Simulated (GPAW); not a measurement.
# A GW chain in GPAW: RbO (Immm)

Wanted: ground state, empty states, screening and self-energy for RbO (Immm).

Method: LDA and many-body steps on it, plane waves, in GPAW 26.7.0.

The database entry behind the starting cell has ideal inner coordinates that were not refined, so it need not match the best structure at ambient conditions.

### Step 1. Set-up

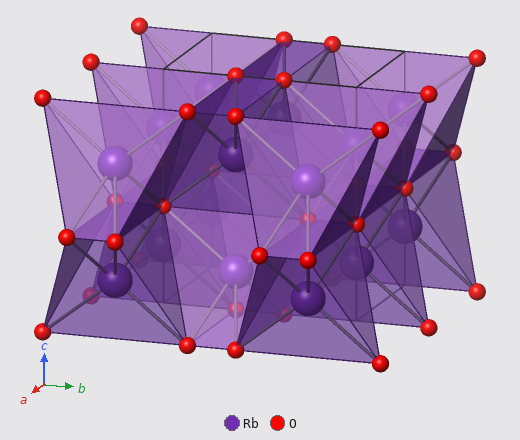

The starting structure, seen slightly off an axis (rubidium purple, oxygen red). 2×1×1 cells are drawn. This picture shows the conventional cell, with its axes. Some periodic images of atoms are drawn too.

Structure file:

```cif
data_structure
_symmetry_space_group_name_H-M 'Immm'
_symmetry_Int_Tables_number 71
_cell_length_a 4.2010
_cell_length_b 5.9830
_cell_length_c 7.0750
_cell_angle_alpha 90.000
_cell_angle_beta 90.000
_cell_angle_gamma 90.000
_cell_volume 177.83
loop_
_atom_site_label
_atom_site_type_symbol
_atom_site_symmetry_multiplicity
_atom_site_Wyckoff_symbol
_atom_site_fract_x
_atom_site_fract_y
_atom_site_fract_z
_atom_site_occupancy
Rb1 Rb 4 i 0.00000 0.00000 0.75000 1
O1 O 4 g 0.50000 0.12500 0.50000 1
```

The cell and positions come from the Crystallography Open Database and are kept as given unless a step says otherwise.

### Step 2. Ground state

This step: GPAW 26.7.0; DFT, LDA, plane waves, PAW.

The ground-state density comes first.

The input, run.py:

```python
import json
import numpy as np
from gpaw.mpi import world
from ase import Atoms
from gpaw import GPAW, PW, FermiDirac

atoms = Atoms(['Rb', 'Rb', 'O', 'O'],
    cell=[[-2.1005000000, 2.9915000000, 3.5375000000],
      [2.1005000000, -2.9915000000, 3.5375000000],
      [2.1005000000, 2.9915000000, -3.5375000000]],
    scaled_positions=[[0.7500000000, 0.7500000000, 0.0000000000],
      [0.2500000000, 0.2500000000, 0.0000000000],
      [0.6250000000, 0.0000000000, 0.6250000000],
      [0.3750000000, 0.0000000000, 0.3750000000]],
    pbc=(True, True, True))
calc = GPAW(mode=PW(600),
    xc='LDA',
    kpts={'size': (8, 8, 8), 'gamma': True},
    occupations=FermiDirac(0.001),
    nbands=-8,
    convergence={'density': 1e-6, 'bands': -3},
    maxiter=100,
    txt='gs.txt')
atoms.calc = calc
res = {'energy': atoms.get_potential_energy()}
kpts = calc.get_ibz_k_points()
res['kpts'] = kpts
res['eigenvalues'] = [calc.get_eigenvalues(kpt=k) for k in range(len(kpts))]
res['n_electrons'] = calc.get_number_of_electrons()
calc.write('gs.gpw')

if world.rank == 0:
    with open('result.json', 'w') as f:
        json.dump(res, f, default=lambda x: x.tolist())
```

On the command line:

```bash
> mpirun -n 4 gpaw python run.py
```

Numbers of over 12 decimals in the logs are rounded to 6 here.

What it wrote:

```text
__  _  _
 | _ |_)|_||  |
 |__||  | ||/\| - 26.7.0

Input parameters:
  mode=PW(ecut=600.0),
  convergence={'density': 1e-06, 'bands': -3},
  kpts=MonkhorstPack(size=(8, 8, 8), gamma=True),
  maxiter=100,
  nbands=-8,
  occupations=Occupations(name='fermi-dirac', width=0.001, fixmagmom=False),
  xc=XC(name='LDA')
  [... matrices ...]
Diagonalizing LCAO Hamiltonian
Converting LCAO to pw mode

       Rb

       Rb O
         O

Atoms  # Å, Bohr magnetons
|   | symbol |         x |         y |         z |    initial magnetic moments |
| 0 |     Rb |  0.000000 | -0.000000 |  5.306250 | ( 0.0000,  0.0000,  0.0000) |
| 1 |     Rb |  0.000000 |  0.000000 |  1.768750 | ( 0.0000,  0.0000,  0.0000) |
| 2 |      O | -0.000000 |  3.739375 | -0.000000 | ( 0.0000,  0.0000,  0.0000) |
| 3 |      O |  0.000000 |  2.243625 |  0.000000 | ( 0.0000,  0.0000,  0.0000) |

Unit cell  # Å
| periodic |         x |         y |         z |  lengths |     angles |
|      yes | -2.100500 |  2.991500 |  3.537500 | 5.086755 | 131.221300 |
|      yes |  2.100500 | -2.991500 |  3.537500 | 5.086755 | 107.955990 |
|      yes |  2.100500 |  2.991500 | -3.537500 | 5.086755 |  91.876456 |

Number of symmetries: 8
Symmetry operations  # r_c * U_cc + t_c -> r_c
|   | kind |            matrix            |
| 0 |  σ   |  1, 1, 1,  0, 0,-1,  0,-1, 0 |
| 1 |  E   |  1, 0, 0,  0, 1, 0,  0, 0, 1 |
| 2 |  C2  |  0, 1, 0,  1, 0, 0, -1,-1,-1 |
| 3 |  C2  |  0, 0, 1, -1,-1,-1,  1, 0, 0 |
| 4 |  σ   |  0, 0,-1,  1, 1, 1, -1, 0, 0 |
| 5 |  σ   |  0,-1, 0, -1, 0, 0,  1, 1, 1 |
| 6 |  i   | -1, 0, 0,  0,-1, 0,  0, 0,-1 |
| 7 |  C2  | -1,-1,-1,  0, 0, 1,  0, 1, 0 |

BZ-sampling:
  Number of BZ points: 512
  Number of IBZ points: 95

  Monkhorst-Pack size: [8, 8, 8]
  Monkhorst-Pack shift: [0.0625, 0.0625, 0.0625]

K-points  # in reciprocal-cell coordinates
|     |                                coordinates |     weight |
|   0 | (  0.00000000,   0.00000000,   0.00000000) | 0.00195312 |
|   1 | (  0.12500000,  -0.12500000,  -0.12500000) | 0.00390625 |
|   2 | (  0.12500000,  -0.12500000,   0.00000000) | 0.00781250 |
|   3 | (  0.12500000,  -0.12500000,   0.12500000) | 0.00390625 |
|   4 | (  0.12500000,   0.00000000,  -0.12500000) | 0.00781250 |
|   5 | (  0.12500000,   0.00000000,   0.00000000) | 0.00781250 |
|   6 | (  0.12500000,   0.12500000,  -0.12500000) | 0.00390625 |
|   7 | (  0.25000000,  -0.25000000,  -0.25000000) | 0.00390625 |
|   8 | (  0.25000000,  -0.25000000,  -0.12500000) | 0.00781250 |
|   9 | (  0.25000000,  -0.25000000,   0.00000000) | 0.00781250 |
| ... |                                            |            |
|  94 | (  0.50000000,   0.50000000,   0.50000000) | 0.00195312 |

Plane wave coefficients: 2996
Cutoff: 600.0 eV

Spin-components: 1 (collinear spins)
Bands:           23
Projectors:      20
Spin-degeneracy: 2
Datatype:        complex128

  Storage: CPU
  Wave functions: 103_376_720 bytes (25_844_180 per core)
  Projectors: 103_376_720 bytes (25_844_180 per core)
  [... matrices ...]
Parallelization:
  kpt:    4
  domain: 1
  band:   1

Density:
  Valence electrons: 30.0
  Components: 1
  Grid points: [30 30 30]
  Charge: 0.0  # |e|

Potential:
  Grid points: [30 30 30]

species:
  Rb:
    name:    Rubidium
    Z:       37.0
    valence: 9
    core:    28
    charge:  0.0  # [|e|]
    compensation charges:
      type: gauss
      rc: 0.38  # [Å]
      lmax: 2
    cutoffs:
      filter: 2.43  # [Å]
      core: 1.99  # [Å]
    projectors
    | kind |    occ | energy [eV] | rcut [Å] |
    |   4s |  2.000 |     -31.956 |    1.376 |
    |   5s |  1.000 |      -2.362 |    1.376 |
    |   4p |  6.000 |     -16.035 |    1.270 |
    |    p |        |      11.177 |    1.270 |
    |    d |        |       0.000 |    1.217 |

    Using partial waves for Rb as LCAO basis

  O:
    name:    Oxygen
    Z:       8.0
    valence: 6
    core:    2
    charge:  0.0  # [|e|]
    compensation charges:
      type: gauss
      rc: 0.21  # [Å]
      lmax: 2
    cutoffs:
      filter: 1.17  # [Å]
      core: 0.83  # [Å]
    projectors
    | kind |    occ | energy [eV] | rcut [Å] |
    |   2s |  2.000 |     -23.752 |    0.688 |
    |   2p |  4.000 |      -9.195 |    0.598 |
    |    s |        |       3.459 |    0.688 |
    |    p |        |      18.016 |    0.598 |
    |    d |        |       0.000 |    0.619 |

    Using partial waves for O as LCAO basis

Reference energy: -166069.329557  # eV

eigensolver:
  PPCG
  Converge bands: -3
  niter=2

density mixing:
  MSR1-Mixer
  Pratt-step length: 0.05
  Maximum mixing coefficient: 0.75
  Old densities: 10
  SVD Regularization: 0.005
  Good broyden scale: 1.0
  Trust region scale: 1.0
  Backstep threshold: 4.0
  History deletion threshold: 6.0
  Fourier metric: weight=20.0, sigma=0.015

occupation numbers:
  Fermi-Dirac:
    width: 0.0010  # eV

poisson solver:
  ecut: 4800.0  # eV

xc functional:
  name: None

Initialization done in: 1.225 s

convergence criteria:
- Maximum integral of absolute [dens]ity change: 1e-06 electrons / valence electron
- Maximum [total energy] change in last 3 cyles: 0.0005 eV / valence electron
- Maximum integral of absolute [eigenst]ate change: 4e-08 eV^2 / valence electron
maximum number of iterations: 100

SCF iterations
|iter     |     time |      energy | eigst |  dens |
|iter:   1|  |  -20.491038 | +1.48 |       |
|iter:   2|  |  -19.986344 | +0.07 | -1.03 |
|iter:   3|  |  -18.199238 | -0.67 | -1.07 |
|iter:   4|  |  -18.141097 | -1.92 | -1.58 |
|iter:   5|  |  -18.125045 | -2.38 | -1.92 |
|iter:   6|  |  -18.124609 | -2.63 | -2.56 |
|iter:   7|  |  -18.124579c| -3.35 | -3.11 |
|iter:   8|  |  -18.124567c| -3.64 | -3.62 |
|iter:   9|  |  -18.124567c| -4.00 | -4.56 |
|iter:  10|  |  -18.124567c| -4.74 | -5.20 |
|iter:  11|  |  -18.124567c| -5.39 | -5.76 |
|iter:  12|  |  -18.124567c| -6.22 | -6.37c|
|iter:  13|  |  -18.124567c| -6.80 | -6.94c|
|iter:  14|  |  -18.124567c| -7.64c| -7.46c|

Converged in 14 steps
SCF loop duration: 30.306 s (2.165 s/step)
Energy contributions relative to reference atoms: (reference = -166069.329557)
  [... matrices ...]
Energy contributions:
  Kinetic:          14.158812
  Coulomb:         -11.055078
  Zero:              0.242178
  External:          0.000000
  Xc:              -21.470480
  Entropy:          -0.000000
  Spinorbit:         0.000000
  ----------------------------
  Free energy:     -18.124567
  Extrapolated:    -18.124567

dipole moment: (-11.807998, 16.816773, -19.886119)  # |e|*Ang

Fermi level: 3.783
Eigenvalues  # (at kpt = [0.000, 0.000, 0.000])
| band index |      eig [eV] | occ [0-2] |
|          0 |       -23.067 |     2.000 |
|        ... |               |           |
|          7 |        -6.858 |     2.000 |
|          8 |        -6.739 |     2.000 |
|          9 |        -6.588 |     2.000 |
|         10 |        -1.720 |     2.000 |
|         11 |        -0.199 |     2.000 |
|         12 |        -0.181 |     2.000 |
|         13 |         3.183 |     2.000 |
|         14 |         3.718 |     2.000 |
|         15 |         5.333 |     0.000 |
|         16 |         6.691 |     0.000 |
|         17 |         7.892 |     0.000 |
|         18 |         9.057 |     0.000 |
|         19 |         9.928 |     0.000 |
|         20 |        10.164 |     0.000 |
|         21 |        10.932 |     0.000 |
|         22 |        12.022 |     0.000 |

Gap: 1.522 eV
Transition (v -> c):
  (s=0, k=0, n=14, [0.00, 0.00, 0.00]) -> (s=0, k=3, n=15, [0.12, -0.12, 0.12])
Direct/indirect transitions are different
Direct gap: 1.615 eV
Transition at: (s=0, k=0, n=14, [0.00, 0.00, 0.00])
# Writing to gs.gpw (mode='')
  [... matrices ...]
```

Elapsed: 33 s, on 4 MPI ranks of Arm Neoverse V2, shared host; peak memory 0.87 GiB.

This step gave:

```
total energy               : -18.12 eV
gap                        : 1.522 eV
k of the valence top       : 0, 0, 0
k of the conduction bottom : 0.125, -0.125, 0.125
least direct gap           : 1.615 eV
```

The gap is indirect, with the least direct gap 0.09 eV higher.

### Step 3. Empty states on the mesh, 4×4×4 mesh, 154 bands

The sums over transitions need many empty states on a uniform mesh; this step solves for them.

The input, run.py:

```python
import json
import numpy as np
from gpaw.mpi import world
from gpaw import GPAW

calc = GPAW('gs.gpw').fixed_density(kpts={'size': (4, 4, 4), 'gamma': True},
    nbands=179,
    convergence={'bands': 154},
    txt='nscf.txt')
calc.write('full.gpw', mode='all')
res = {}
kpts = calc.get_ibz_k_points()
res['kpts'] = kpts
res['eigenvalues'] = [calc.get_eigenvalues(kpt=k) for k in range(len(kpts))]
res['n_electrons'] = calc.get_number_of_electrons()

if world.rank == 0:
    with open('result.json', 'w') as f:
        json.dump(res, f, default=lambda x: x.tolist())
```

On the command line:

```bash
> mpirun -n 4 gpaw python run.py
```

What it wrote:

```text
Diagonalizing LCAO Hamiltonian
Converting LCAO to pw mode
convergence criteria:
- Maximum integral of absolute [eigenst]ate change: 4e-08 eV^2 / valence electron
maximum number of iterations: 100

SCF iterations
|iter     |     time |      energy | eigst |  dens |
|iter:   1|  |             | +4.32 |       |
|iter:   2|  |             | +3.10 |       |
|iter:   3|  |             | +1.97 |       |
[...]
|iter:  12|  |             | -6.38 |       |
|iter:  13|  |             | -6.99 |       |
|iter:  14|  |             | -7.55c|       |
SCF steps: 14
  __  _  _
 | _ |_)|_||  |
 |__||  | ||/\| - 26.7.0

Input parameters:
  mode=PW(ecut=600.0),
  convergence={'bands': 154},
  gpts=array([30, 30, 30]),
  kpts=MonkhorstPack(size=(4, 4, 4), gamma=True),
  maxiter=100,
  nbands=179,
  occupations=Occupations(name='fermi-dirac', width=0.001, fixmagmom=False),
  parallel={},
  xc=XC(name='LDA')
# Writing to full.gpw (mode='all')
  [... matrices ...]

timing:  # [seconds]
  Total: 0.055  # ━━━━━━━━━━━━━━━━━━━━━━━━━━━━━━━━━━━━━━━━━━━━━━━━━━━━━━━━━━━
```

Run time: 74 s. Hardware: 4 MPI ranks; peak memory 1 GiB; 4.9 min of CPU time.

This step gave:

| Quantity | Value |
| --- | --- |
| gap | 1.615 eV |
| k of the valence top | 0, 0, 0 |
| k of the conduction bottom | 0, 0, 0 |
| least direct gap | 1.615 eV |
| k points computed | 18 |
| lowest point of the top converged band, above the valence top | 70.7610 eV |

On this mesh the gap is 1.615 eV. The earlier step found 1.522 eV, so this mesh misses an edge.

### Step 4. Screening and self-energy, 4×4×4 mesh, 67 bands, screening to 48 eV

G0W0 replaces the xc potential by the self-energy, built once from these orbitals. Only a window of levels is corrected, while the sums run over the empty bands that the input names.

This step: G0W0 on LDA, plane waves, PAW.

The input, run.py:

```python
import json
import numpy as np
from gpaw.mpi import world
from gpaw.response.g0w0 import G0W0

gw = G0W0('full.gpw',
    filename='gw',
    kpts=[0],
    bands=(13, 17),
    ecut=48,
    nbands=67,
    integrate_gamma='WS',
    ppa=True)
gw.calculate()
res = {mode: {k: v for k, v in r.items() if k != 'sigma_eskwn'}
       for mode, r in gw.all_results.items()}

if world.rank == 0:
    with open('result.json', 'w') as f:
        json.dump(res, f, default=lambda x: x.tolist())
```

On the command line:

```bash
> mpirun -n 4 gpaw python run.py
```

What it wrote:

```text
Using integrator: PointIntegrator
FrequencyGridDescriptor(from 0.000+0.000j to 0.000+27.211j eV, 2 points)
Nonperiodic BCs:  [False False False]
Using integrator: PointIntegrator
FrequencyGridDescriptor(from 0.000+0.000j to 0.000+27.211j eV, 2 points)
Nonperiodic BCs:  [False False False]
  ___  _ _ _
 |   || | | |
 | | || | | |
 |__ ||_____|
 |___|

BZ k-points: Symmetries present (total): 8

  [... matrices ...]
64 k-points: 4 x 4 x 4 Monkhorst-Pack grid + [1/8,1/8,1/8]
18 k-points in the irreducible part of the Brillouin zone
       k-points in crystal coordinates                weights
   0:     0.00000000    0.00000000    0.00000000          1/64
   1:     0.25000000   -0.25000000   -0.25000000          2/64
   2:     0.25000000   -0.25000000    0.00000000          4/64
   3:     0.25000000   -0.25000000    0.25000000          2/64
   4:     0.25000000    0.00000000   -0.25000000          4/64
   5:     0.25000000    0.00000000    0.00000000          4/64
   6:     0.25000000    0.25000000   -0.25000000          2/64
   7:     0.25000000    0.25000000    0.25000000          2/64
   8:     0.50000000    0.00000000    0.00000000          2/64
   9:     0.50000000    0.00000000    0.25000000          8/64
          ...
  17:     0.50000000    0.50000000    0.50000000          1/64

Distributing spins, k-points and bands (1 x 1 x 4) over 4 processes
Number of blocks: 1

Quasi particle states:
k-points (IBZ indices): [0]
Band range: (13, 17)
  [... matrices ...]
Computational parameters:
Plane wave cut-off: 48 eV
Number of bands: 67
Coulomb cutoff: None
Broadening: 0.1 eV

fxc modes: GW
Kernel: RPA
Using Godby-Needs plasmon-pole approximation:
  Fitting energy: i*E0, E0 = 1.000 Hartree
Summing all q:

Calculating screened Coulomb potential
No Coulomb truncation
FrequencyGridDescriptor(from 0.000+0.000j to 0.000+27.211j eV, 2 points)
Removing empty qpoint cache files...

Calculating chi0 body with:
    Ground state adapter containing:
    Number of spins: 1
    Number of kpoints: 64
    Number of irreducible kpoints: 18
    Number of completely occupied states: 15
    Number of partially occupied states: 15
    Occupied states memory: 6.179810 M / cpu

    Linear response parametrization:
    q_c: [0.0, 0.0, 0.0]
    Number of frequency points: 2
    Planewave cutoff: 48.0
    Number of bands: 67
    Number of planewaves: 67
    Broadening (eta): 1e-06
    comm.size: 4
    kncomm.size: 4
    blockcomm.size: 1

    Memory estimate of potentially large arrays:
        chi0_wGG: 0.136993 M / cpu
Integrating chi0 body.

Symmetries of q_c:
    Direct symmetries (Uq -> q): 8
    Indirect symmetries (TUq -> q): 0
In total 8 allowed symmetries.

  [... matrices ...]
18 groups of equivalent kpoints. 71.875% reduction.

Integral kind: response function
Integrating chi0 head and wings.

Symmetries of q_c:
    Direct symmetries (Uq -> q): 8
    Indirect symmetries (TUq -> q): 0
In total 8 allowed symmetries.

  [... matrices ...]
18 groups of equivalent kpoints. 71.875% reduction.

Integral kind: response function wings

Calculating chi0 body with:
    Ground state adapter containing:
    Number of spins: 1
    Number of kpoints: 64
    Number of irreducible kpoints: 18
    Number of completely occupied states: 15
    Number of partially occupied states: 15
    Occupied states memory: 6.179810 M / cpu

    Linear response parametrization:
[... the further q-points ...]

Results:
f:      Occupation numbers
eps:     KS-eigenvalues [eV]
vxc:     KS vxc [eV]
exx:     Exact exchange [eV]
sigma:   Self-energies [eV]
dsigma:  Self-energy derivatives
Z:       Renormalization factors
qp:      QP-energies [eV]

k-point 0 (0): (0.000, 0.000, 0.000)                GW
band       f     eps     vxc     exx   sigma  dsigma       Z      qp
                                                                   GW
  13   1.000   3.183 -19.063 -24.327   4.269  -0.262   0.792   2.394
  14   1.000   3.718 -20.820 -26.324   4.585  -0.264   0.791   2.991
  15   0.000   5.333  -9.215  -4.859  -2.962  -0.150   0.870   6.545
  16   0.000   6.691 -14.801  -9.000  -3.279  -0.198   0.834   8.795
```

Elapsed: 57 s, on 4 MPI ranks; peak memory 1.4 GiB; 3.8 min of CPU time.

This step gave:

* G0W0 gap on the points computed: 3.554 eV
* least direct G0W0 gap on the computed points: 3.554 eV
* Z at the valence top: 0.7914
* Z at the conduction bottom: 0.8695
* starting gap on the mesh: 1.615 eV
* k of the valence top: 0, 0, 0
* k of the conduction bottom: 0, 0, 0

The gap on the mesh goes from 1.61 eV to 3.55 eV, a correction of +1.94 eV. The start differs from the 1.52 eV found before because the two sample other k points.

Limits: finite bands, cutoff and mesh; no spin-orbit coupling. v1 is the top filled band, c1 the lowest empty one. The levels before and after the correction (eV, zero at the valence-band top of each column):

```
           conduction bottom  valence top
Kohn-Sham               1.61         0.00
     G0W0               3.55         0.00
```

```
           level  energy (eV)
Kohn-Sham   Γ v2       -0.536
Kohn-Sham   Γ v1        0.000
Kohn-Sham   Γ c1        1.615
Kohn-Sham   Γ c2        2.972
     G0W0   Γ v2       -0.597
     G0W0   Γ v1        0.000
     G0W0   Γ c1        3.554
     G0W0   Γ c2        5.804
```

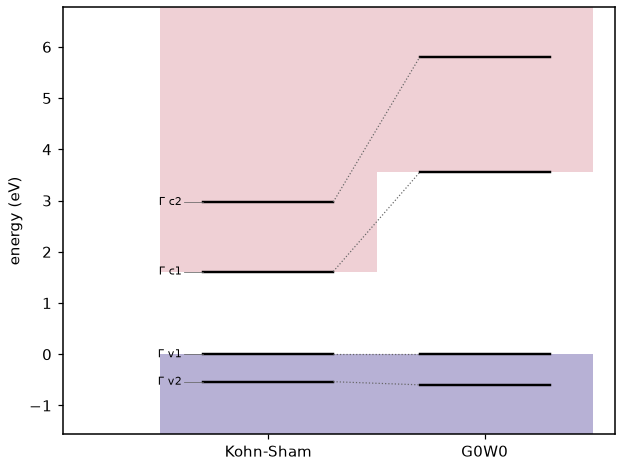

Levels before and after the correction. Shaded: valence and conduction bands.

### Step 5. Where the time went

Times are wall times on 4 MPI ranks of Arm Neoverse V2, shared host, good to a factor of about two.

```
                     step  time  share  memory (GiB)
             ground state  33 s   20 %          0.87
 empty states on the mesh  74 s   45 %           1.0
screening and self-energy  57 s   35 %           1.4
```

### Step 6. Summary of results

* LDA gap: 1.52 eV, indirect
* G0W0 gap on the mesh: 3.55 eV
* G0W0 gap over the zone (rigid shift): 3.46 eV
* GW settings: 4×4×4 mesh, 67 bands, screening to 48 eV, Godby-Needs plasmon pole
* known limits: not at the basis limit; no spin-orbit coupling

What this shows: G0W0 moves the gap on the mesh from 1.61 eV to 3.55 eV (+1.94 eV), with Z of 0.79 and 0.87 at the edges. The mesh misses the band edges by 0.09 eV in all; a rigid shift gives 3.46 eV for the zone. Only 1 of the mesh's irreducible points was corrected, so a valley elsewhere could overtake. Bands and cutoff are finite, so the gap is not at the basis limit. The miss can reach some tenths of an eV and take either sign; the mesh is an error of its own. These stock PAW sets were not made for GW. In the G0W0 run levels were corrected at 1 k point alone, so a gap called «on the mesh» is the least over those, and an edge elsewhere would be missed. A denser mesh or path gives a starting gap of 1.52 eV: the GW mesh misses a band edge, so its gaps are not the fundamental one. The many-body steps are scalar-relativistic: spin-orbit coupling is not in them.

[Paths, hosts, dates, memory and timing lines, banners, echoed tables and standing remarks are left out of the program output.]

[Logs are printed without paths, hosts, clocks, repeated set-up lines and the standing remarks that a program may print on its own settings, such as how far it seeks lower states.]

[Runs of the session that timed out or met a known fault of the program may be left out.]

[Hosts, paths, dates, database ids (printed as entryN), source tags and the programs' standing remarks are cut or masked in the printed files.]
